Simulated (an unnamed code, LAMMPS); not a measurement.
# Relaxing amorphous 25SiO2-75TiO2 (mol %) (96 atoms)

Wanted: the relaxed structure of amorphous 25SiO2-75TiO2 (mol %) (96 atoms) and its electronic structure.

Main program and level: unnamed code; Kohn-Sham DFT, PBE, PAW (set soft_2), plane waves.

## Step 1: The starting structure

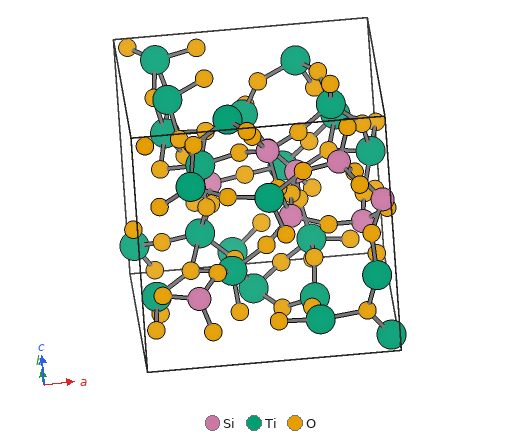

Start, viewed slightly off an axis; silicon pink, titanium teal, oxygen orange. Bonds to atoms that aren't drawn are left out. Some periodic images of atoms are drawn too.

The cell holds 96 atoms: 8 Si, 24 Ti and 64 O. Its edges and angles: a = 10.799 Å, b = 10.799 Å, c = 10.799 Å, α = 90.0°, β = 90.0°, γ = 90.0°. 96 atoms (8 Si, 24 Ti, 64 O) placed at random at 3.16 g/cm³, melted at 5000 K for 10 ps at fixed volume with the Morse and Coulomb pair potential with partial charges (Pedone, Malavasi, Menziani, Cormack and Segre, J. Phys. Chem. B 110, 11780 (2006)). Quenched from 5000 K to 300 K at 50 K/ps and fixed volume, held 5 ps, then minimised at fixed cell.

Before any run, some limits are plain. The quench rate of 50 K/ps far exceeds what a furnace or splat quench reaches, so expect more defects and frozen-in strain than in a real sample. The network of bonds at the start is that of the classical potential that made the cell. Only the Γ point is sampled in the main run, in a cell whose shortest periodic width is 11 Å.

## Step 2: How the cell was made

A classical potential supplies the starting structure, since it reaches far longer times than DFT.

This step: classical MD, Morse and Coulomb pair potential with partial charges (Pedone, Malavasi, Menziani, Cormack and Segre, J. Phys. Chem. B 110, 11780 (2006)) (LAMMPS 22 Jul 2025 - Update 4).

in.lmp reads:

```
# melt-quench of Si8Ti24O64
units metal
atom_style charge
boundary p p p
region box block 0 10.7990 0 10.7990 0 10.7990
create_box 3 box
mass 1 28.0850   # Si
mass 2 47.8670   # Ti
mass 3 15.9990   # O
create_atoms 1 random 8 40194 NULL overlap 1.5 maxtry 2000
create_atoms 2 random 24 40201 NULL overlap 1.5 maxtry 2000
create_atoms 3 random 64 40208 NULL overlap 1.5 maxtry 2000
pair_style hybrid/overlay pedone 5.5 coul/long 8.0
pair_coeff * * coul/long
pair_coeff 1 3 pedone 0.340554 2.006700 2.100000 1   # Si-O
pair_coeff 2 3 pedone 0.024235 2.254703 2.708943 1   # Ti-O
pair_coeff 3 3 pedone 0.042395 1.379316 3.618701 22   # O-O
set type 1 charge 2.4
set type 2 charge 2.4
set type 3 charge -1.2
kspace_style pppm 1.0e-4
neigh_modify delay 0 every 1 check yes
thermo_style custom step time temp pe press density
thermo_modify norm yes
timestep 0.002
thermo 100
min_style cg
minimize 1e-4 1e-4 200 2000
reset_timestep 0
velocity all create 5000 40195 mom yes dist gaussian
fix lim all nve/limit 0.05
fix lan all langevin 5000 5000 0.2 40196 zero yes
thermo 500
run 1000 post no
# [... 10 lines left out ...]
thermo 1250
fix md all nvt temp 300 300 0.2
run 2500 post no
unfix md
thermo 100
min_style cg
minimize 0 1e-3 2000 20000
write_dump all custom glass.dump id type xs ys zs modify sort id
```

The run is started by

```
$ lmp -in in.lmp -log none -nocite
```

Numbers of over 12 decimals in the logs are rounded to 6 here.

The program printed:

```text
LAMMPS (22 Jul 2025 - Update 4)
Created orthogonal box = (0 0 0) to (10.799 10.799 10.799)
Created 8 atoms
Created 24 atoms
Created 64 atoms
PPPM initialization ...
  G vector (1/distance) = 0.38306884
  grid = 12 12 12
  estimated relative force accuracy = 6.5862412e-05
   Step          Time           Temp          PotEng         Press         Density
         0   0              0             -1.9932056      835119.53      3.1611368
        56   0.112          0             -15.914143      16847.76       3.1611368
Minimization stats:
  Stopping criterion = energy tolerance
  Energy initial, next-to-last, final =
     -1.99320555544745  -15.9130646770864  -15.9141431294182
  Force two-norm initial, final = 331.50788 2.2679061
  Iterations, force evaluations = 56 71
   Step          Time           Temp          PotEng         Press         Density
         0   0              5000          -15.914143      68922.454      3.1611368
       500   1              2202.4814     -15.687486      72484.448      3.1611368
      1000   2              2172.934      -15.712665      80625.88       3.1611368
   Step          Time           Temp          PotEng         Press         Density
[... 2 lines left out ...]
      2499   4.998          4625.8012     -15.162892      90099.21       3.1611368
      3332   6.664          5101.1126     -15.232197      120423.16      3.1611368
      4165   8.33           5434.941      -15.140045      78379.137      3.1611368
      4998   9.996          4911.1203     -15.214431      77861.226      3.1611368
      5831   11.662         5392.2232     -15.225918      86819.166      3.1611368
[... 1 line left out ...]
   Step          Time           Temp          PotEng         Press         Density
[... 12 lines left out ...]
   Step          Time           Temp          PotEng         Press         Density
[... 2 lines left out ...]
     55000   110            325.83661     -16.042386      33735.22       3.1611368
     55500   111            257.43389     -16.040063      40173.758      3.1611368
   Step          Time           Temp          PotEng         Press         Density
     55500   111            257.43389     -16.040063      40173.758      3.1611368
     55517   111.034        257.43389     -16.07665       38244.48       3.1611368
Minimization stats:
  Stopping criterion = linesearch alpha is zero
  Energy initial, next-to-last, final =
     -16.0400629780607  -16.0766496893814  -16.0766496893814
  Force two-norm initial, final = 12.931428 0.33023915
  Iterations, force evaluations = 17 65
```

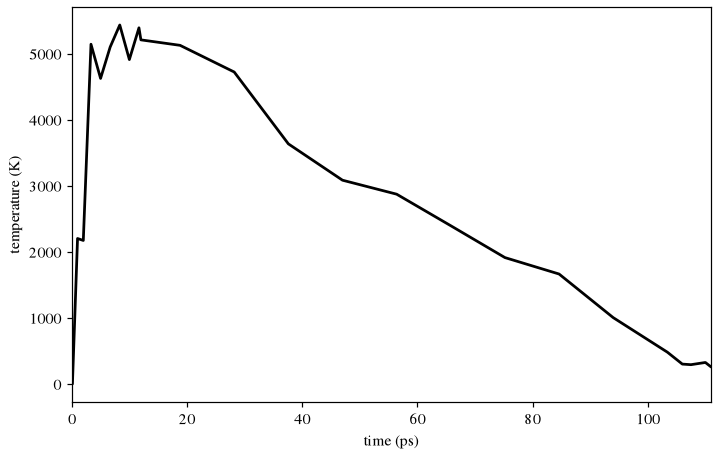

Temperature against time.

## Step 3: Single point at the start

The forces at the start show how far the geometry lies from a minimum of this functional.

input.yaml reads:

```yaml
crystal:
  lattice:
    - [10.799, 0.0, 0.0]
    - [0.0, 10.799, 0.0]
    - [0.0, 0.0, 10.799]
  atoms:
    - { symbol: Si, position: [0.2262, 0.0696, 0.26292] }
    - { symbol: Si, position: [0.61925, 0.36704, 0.45592] }
    - { symbol: Si, position: [0.90118, 0.39709, 0.39427] }
    - { symbol: Si, position: [0.54817, 0.40421, 0.72379] }
    - { symbol: Si, position: [0.66494, 0.65951, 0.51762] }
    - { symbol: Si, position: [0.33115, 0.85542, 0.41586] }
    - { symbol: Si, position: [0.97612, 0.1995, 0.56307] }
    - { symbol: Si, position: [0.8133, 0.14611, 0.76171] }
    - { symbol: Ti, position: [0.95985, 0.6127, 0.59738] }
    - { symbol: Ti, position: [0.17651, 0.57195, 0.90646] }
    - { symbol: Ti, position: [0.40672, 0.98117, 0.06277] }
    - { symbol: Ti, position: [0.97099, 0.12869, 0.01578] }
    - { symbol: Ti, position: [0.07362, 0.39546, 0.14958] }
    - { symbol: Ti, position: [0.69764, 0.7886, 0.93476] }
    - { symbol: Ti, position: [0.84313, 0.87438, 0.65438] }
    - { symbol: Ti, position: [0.37323, 0.31752, 0.26508] }
    - { symbol: Ti, position: [0.62598, 0.9565, 0.42215] }
    - { symbol: Ti, position: [0.39278, 0.24182, 0.94014] }
    - { symbol: Ti, position: [0.46295, 0.58903, 0.06768] }
    - { symbol: Ti, position: [0.69436, 0.04782, 0.14128] }
    - { symbol: Ti, position: [0.69143, 0.37603, 0.09776] }
    - { symbol: Ti, position: [0.52962, 0.10944, 0.6496] }
    - { symbol: Ti, position: [0.81259, 0.50507, 0.85685] }
    - { symbol: Ti, position: [0.70553, 0.65522, 0.22866] }
    - { symbol: Ti, position: [0.4771, 0.78485, 0.72635] }
    - { symbol: Ti, position: [0.01459, 0.73997, 0.2273] }
    - { symbol: Ti, position: [0.2675, 0.5649, 0.33113] }
    - { symbol: Ti, position: [0.28584, 0.53447, 0.63272] }
    - { symbol: Ti, position: [0.22441, 0.11191, 0.72391] }
    - { symbol: Ti, position: [0.15179, 0.86829, 0.9537] }
    - { symbol: Ti, position: [0.92676, 0.0267, 0.31682] }
    - { symbol: Ti, position: [0.16839, 0.80521, 0.66623] }
    - { symbol: O, position: [0.70468, 0.49059, 0.21886] }
    - { symbol: O, position: [0.49584, 0.94557, 0.69795] }
    - { symbol: O, position: [0.52879, 0.99664, 0.17012] }
    - { symbol: O, position: [0.73702, 0.99392, 0.30146] }
    - { symbol: O, position: [0.93107, 0.53997, 0.74696] }
    - { symbol: O, position: [0.91994, 0.10034, 0.46569] }
    - { symbol: O, position: [0.09003, 0.79608, 0.0932] }
    - { symbol: O, position: [0.57534, 0.32418, 0.59626] }
    - { symbol: O, position: [0.91858, 0.53111, 0.45514] }
    - { symbol: O, position: [0.99611, 0.80324, 0.63784] }
    - { symbol: O, position: [0.88423, 0.02639, 0.70747] }
    - { symbol: O, position: [0.32405, 0.72054, 0.69679] }
    - { symbol: O, position: [0.88139, 0.07682, 0.14972] }
    - { symbol: O, position: [0.27119, 0.06249, 0.12024] }
    - { symbol: O, position: [0.77661, 0.6437, 0.94165] }
    - { symbol: O, position: [0.73399, 0.90658, 0.53692] }
    - { symbol: O, position: [0.81142, 0.40143, 0.98609] }
    - { symbol: O, position: [0.05684, 0.25624, 0.06626] }
    - { symbol: O, position: [0.2699, 0.934, 0.30679] }
    - { symbol: O, position: [0.56432, 0.71438, 0.60627] }
    - { symbol: O, position: [0.32378, 0.71218, 0.38822] }
    - { symbol: O, position: [0.44092, 0.49783, 0.68774] }
    - { symbol: O, position: [0.58478, 0.09989, 0.49269] }
    - { symbol: O, position: [0.20824, 0.483, 0.77266] }
    - { symbol: O, position: [0.11818, 0.62433, 0.2821] }
    - { symbol: O, position: [0.97696, 0.8677, 0.32608] }
    - { symbol: O, position: [0.67131, 0.71774, 0.37732] }
    - { symbol: O, position: [0.39056, 0.29392, 0.09807] }
    - { symbol: O, position: [0.19826, 0.9473, 0.7662] }
    - { symbol: O, position: [0.13054, 0.72796, 0.85355] }
    - { symbol: O, position: [0.08451, 0.0878, 0.28165] }
    - { symbol: O, position: [0.24169, 0.87978, 0.53303] }
    - { symbol: O, position: [0.85712, 0.15924, 0.90015] }
    - { symbol: O, position: [0.76617, 0.83522, 0.79307] }
    - { symbol: O, position: [0.13207, 0.62667, 0.5907] }
    - { symbol: O, position: [0.66978, 0.13432, 0.7404] }
    - { symbol: O, position: [0.56546, 0.46464, 0.0274] }
    - { symbol: O, position: [0.67647, 0.46368, 0.76787] }
    - { symbol: O, position: [0.47266, 0.89354, 0.42433] }
    - { symbol: O, position: [0.09931, 0.15777, 0.63035] }
    - { symbol: O, position: [0.58278, 0.69786, 0.12261] }
    - { symbol: O, position: [0.67215, 0.21515, 0.12585] }
    - { symbol: O, position: [0.08842, 0.50756, 0.02854] }
    - { symbol: O, position: [0.25106, 0.19969, 0.86289] }
    - { symbol: O, position: [0.76344, 0.33672, 0.4188] }
    - { symbol: O, position: [0.3271, 0.58711, 0.9765] }
    [... 12 atom lines left out ...]
    - { symbol: O, position: [0.2964, 0.48147, 0.47449] }
    - { symbol: O, position: [0.21452, 0.39818, 0.24641] }
    - { symbol: O, position: [0.5436, 0.75312, 0.87437] }
    - { symbol: O, position: [0.39557, 0.54524, 0.21728] }
    - { symbol: O, position: [0.05232, 0.99908, 0.96106] }
    - { symbol: O, position: [0.3683, 0.14692, 0.6522] }
kpoints:
  mp_grid: { grid: [1, 1, 1] }
hamiltonian:
  xc: pbe
scf:
  occupations: { method: fermi_dirac, width: 0.025 }
output:
  forces: true
```

The run is started by

```
$ dft run input.yaml --threads 4 --pin off --max-ram 8192MiB --backend cpu --events-out ev --progress --plain --runs-dir out
```

The program printed:

```text
Engine: dft, aarch64-unknown-linux-gnu
Pseudopotentials: kind: paw
Pseudopotential: Si, paw, valence charge 4, recommended cutoff 420 eV (normal), Si.paw
Pseudopotential: Ti, paw, valence charge 12, recommended cutoff 420 eV (normal), Ti.paw
Pseudopotential: O, paw, valence charge 6, recommended cutoff 420 eV (normal), O.paw
[... 5 lines on functional and potentials left out ...]
Crystal: 96 atoms, lattice volume = 1259.362 Å³
Basis set: ecut = 420 eV, 24573 PW (Γ), exchange–correlation on 150×150×150 points (8 copies of the dense FFT grid, shifted against one another)
Bands: 448, of which v1, the nominal top of the filled ones, is band 352 counted from 1 (351 counted from 0)
Symmetry: 1 space group operations
Space group: P1 (ITA 1), of the structure as read, at distance tolerance 1.1e-4 Å
k-points: 1
[... 7 lines on functional and potentials left out ...]
Initial density: superposition of atomic densities (neutral atoms: chi_scale 0, normalization atom), corrected by the library's trained network
Initial wavefunctions: pseudopotential atomic-orbital guess
Functional: x = pbe(κ = 0.804, μ = 0.219515), c = pbe(β = 0.066725)
SCF iter   1: F=—  HF=-101507.754664 eV  |F-HF|=—  |Δ(HF+E_count)|=         —  Δρ=4.26e-3  dr2=3.10e-1  ethr=1.77e-3  ⟨swp⟩=6.0  Hψ=1729  notcnv=0  defer=54
preconditioner: auto → Resta (q_TF=auto, 2.476 Å⁻¹)  ε∞=5.8  [insulator: Δε(μ)=2.946 eV  Ē_g=10.757 eV  σ=0.025 eV  W_gap=1.00  n_scr=340 (ndim 8)  ℏωp=23.7 eV  f_vac=0.136  D(μ)=0.00/eV (n_scr^D=0)  ε∞_Penn≈5.8]
SCF iter   2: F=—  HF=-101507.727370 eV  |F-HF|=—  |Δ(HF+E_count)|=   2.73e-2  Δρ=2.19e-3  dr2=5.69e-2  ethr=4.40e-5  ⟨swp⟩=2.0  Hψ=576  notcnv=0  defer=90
SCF iter   3: F=—  HF=-101507.726252 eV  |F-HF|=—  |Δ(HF+E_count)|=   1.12e-3  Δρ=1.12e-3  dr2=2.31e-2  ethr=8.08e-6  ⟨swp⟩=3.0  Hψ=696  notcnv=0  defer=50
automatic band count: iteration 3 solves 408 bands in place of 448: the levels show a gap, and the empty bands left out lie too high to hold charge; the band table lists the bands solved (type scf.n_extra_bands for more)
SCF iter   4: F=—  HF=-101507.725385 eV  |F-HF|=—  |Δ(HF+E_count)|=   8.67e-4  Δρ=4.77e-4  dr2=4.80e-3  ethr=3.29e-6  ⟨swp⟩=3.0  Hψ=556  notcnv=0  defer=50
SCF iter   5: F=—  HF=-101507.724901 eV  |F-HF|=—  |Δ(HF+E_count)|=   4.85e-4  Δρ=2.20e-4  dr2=7.81e-4  ethr=6.82e-7  ⟨swp⟩=2.0  Hψ=688  notcnv=0  defer=50
SCF iter   6: F=—  HF=-101507.724946 eV  |F-HF|=—  |Δ(HF+E_count)|=   4.57e-5  Δρ=1.34e-4  dr2=2.56e-4  ethr=1.11e-7  ⟨swp⟩=2.0  Hψ=686  notcnv=0  defer=50
SCF iter   7: F=—  HF=-101507.724936 eV  |F-HF|=—  |Δ(HF+E_count)|=   1.08e-5  Δρ=5.40e-5  dr2=4.14e-5  ethr=3.64e-8  ⟨swp⟩=2.0  Hψ=685  notcnv=0  defer=50
SCF iter   8: F=—  HF=-101507.721745 eV  |F-HF|=—  |Δ(HF+E_count)|=   3.19e-3  Δρ=2.81e-5  dr2=1.12e-5  ethr=5.88e-9  ⟨swp⟩=2.0  Hψ=751  notcnv=0  defer=50
SCF iter   9: F=—  HF=-101507.721750 eV  |F-HF|=—  |Δ(HF+E_count)|=   4.14e-6  Δρ=1.18e-5  dr2=2.17e-6  ethr=1.60e-9  ⟨swp⟩=2.0  Hψ=701  notcnv=0  defer=50
SCF iter  10: F=—  HF=-101507.721751 eV  |F-HF|=—  |Δ(HF+E_count)|=   1.32e-6  Δρ=6.61e-6  dr2=6.68e-7  ethr=3.09e-10  ⟨swp⟩=2.0  Hψ=686  notcnv=0  defer=50
SCF iter  11: F=—  HF=-101507.721751 eV  |F-HF|=—  |Δ(HF+E_count)|=   1.94e-7  Δρ=2.73e-6  dr2=1.17e-7  ethr=9.49e-11  ⟨swp⟩=2.0  Hψ=686  notcnv=0  defer=50
SCF iter  12: F=-101507.721751 eV  HF=-101507.721751 eV  |F-HF|=1.28e-9  |Δ(HF+E_count)|=   7.66e-8  Δρ=1.66e-6  dr2=4.37e-8  ethr=1.42e-11  ⟨swp⟩=4.0  Hψ=1117  notcnv=0
SCF 1 converged in 12 iterations: F = -101507.721751 eV  dr2 = 4.37e-8
  greatest PAW one-centre occupation: 0.999 electrons in one spin orbital (limit 2), on the Ti atom at site 14 (counted from 0), in its partial waves of l = 0
SCF converged after 12 iterations
Free energy (F): -101507.721751 eV
Harris-Foulkes:  -101507.721751 eV  (|F-HF|=1.28e-9)
Internal energy: -101507.721751 eV  (E = F + TS)
E sigma→0 (E₀):  -101507.721751 eV
Fermi energy:    6.184585 eV
--- Per-component energies (eV) ---
  E_band       = -7123.908538
  E_kinetic    = 18257.807255
  E_local      = -60809.301263  (includes V_loc(G=0)·N_el)
  E_nonlocal   = 3359.441549
  E_hartree    = 23910.502737
  E_xc         = -7545.753889
  E_vxc        = -9380.247910  (∫ρ·V_xc dr)
  E_paw        = -39347.926880  (= ΣΔE_a)
  E_vpaw       = -6372.775815  (= ΣTr[D̂ρ^β])
  E_aug_tail   = 0.161653  (compensation charges beyond the density's cutoff)
  E_ewald      = -39332.652912
  E_smearing   = -0.000000  (= −TS)
  E_closure    = 0.000000  (closes the sum)
  Σ components = -101507.721751   (vs F -101507.721751, Δ=0.00e0)
--- Forces (eV/Å), atoms counted from 1 ---
  atom   1  Si     0.84235500    -1.45958292    -0.92427617
  atom   2  Si     1.06895561     2.35969062     0.80308163
  atom   3  Si    -0.69423550    -0.48518055     1.62508751
  atom   4  Si     0.31925741    -0.00455565    -0.48939398
  atom   5  Si     1.39504208    -1.35105000    -0.97838520
  atom   6  Si    -0.41320912     0.36261411    -0.03975759
  atom   7  Si    -1.84532943     0.59762845     0.30819604
  atom   8  Si     0.84239093    -0.33933131    -1.66351656
  atom   9  Ti    -0.06665799     0.33912770     0.22525679
  atom  10  Ti     0.84874090     0.87875360    -0.33990927
  atom  11  Ti    -0.67696107     1.27897914     0.58988089
  atom  12  Ti    -0.93516431    -1.09153485     0.19416587
  atom  13  Ti     1.06314214     0.12811539     0.73354121
  atom  14  Ti    -0.68164677    -0.41663139    -0.63500663
[...]
atom  95  O     -0.23985349     0.62890933    -0.44661055
  atom  96  O     -0.74034068     0.61751907    -0.62707095
  max |Σ_I F_I| component: 8.40e-5 eV/Å
```

The job ended after 20 s (4 threads of Arm Neoverse V1, shared host; peak memory 1.8 GiB).

In the SCF lines HF is the Harris–Foulkes energy and dr2 the Hartree energy of the density residual, in eV; the loop may stop once dr2 is under the threshold and the program's other checks hold. Hψ counts applications of the Hamiltonian.

Numbers from this run:

| Quantity | Value |
| --- | --- |
| free energy | -101507.7218 eV |
| free energy per atom | -1057.3721 eV/atom |
| SCF cycles | 12 |
| r.m.s. force component | 0.7464 eV/Å |
| longest force | 2.712 eV/Å |
| Fermi energy | 6.185 eV |

The r.m.s. force component of 0.75 eV/Å sets the starting point.

Neighbours are counted within 2.64 Å (O-Ti), 2.08 Å (O-Si).

Length of the force by element and coordination:

```csv
element,coordination,atoms,mean length of the force (eV/Å),spread,least,most
O,all,64,1.15,0.435,0.306,2.23
O,2,52,1.18,0.418,0.386,2.23
O,3,12,0.976,0.466,0.306,1.73
Si,all,8,1.70,0.706,0.551,2.71
Ti,all,24,1.17,0.425,0.412,2.13
Ti,4,13,1.22,0.367,0.529,1.70
Ti,5,10,1.14,0.489,0.412,2.13
Ti,6,1,0.793,0,0.793,0.793
```

(Continued in part 2 of 4.)

[Logs are printed without paths, hosts, clocks, repeated set-up lines and the standing remarks that a program may print on its own settings, such as how far it seeks lower states.]

[Hosts, paths, dates, database ids (printed as entryN), source tags and the programs' standing remarks are cut or masked in the printed files.]
